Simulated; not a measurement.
# CuO: which moments are parallel?

Tenorite (CuO), monoclinic, space group Cc (No. 9). Collinear spins, PBEsol+U. Red arrows stand for moments up, blue ones for moments down; the arrows' direction in space is only a way to draw them. Other atoms are drawn small. Thin lines mark a cell that repeats in the calculation.

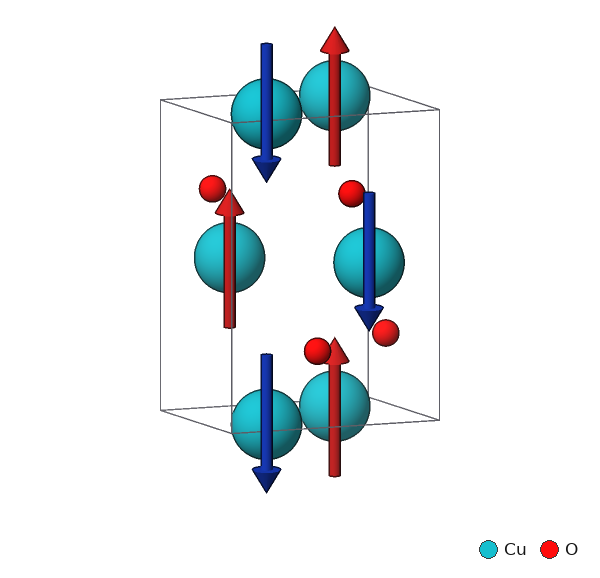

The Cu atoms carry 0.56 μB each, as the program attributes them to the atoms. Counted once each, as many moments point up as down, so the order is antiferromagnetic; the picture shows some atoms more than once. Seen from any one Cu atom, all four Cu at 2.90 Å are antiparallel; both Cu at 3.07 Å are parallel; both Cu at 3.10 Å are parallel. Whether this order is the lowest in energy takes runs of other orders to tell.

Run time: 63 s on 2 threads of Arm Neoverse V2, shared host (SCF, PBEsol+U, spin-polarised, CuO, 8 atoms, k-mesh 6×12×6, cutoff 420 eV).
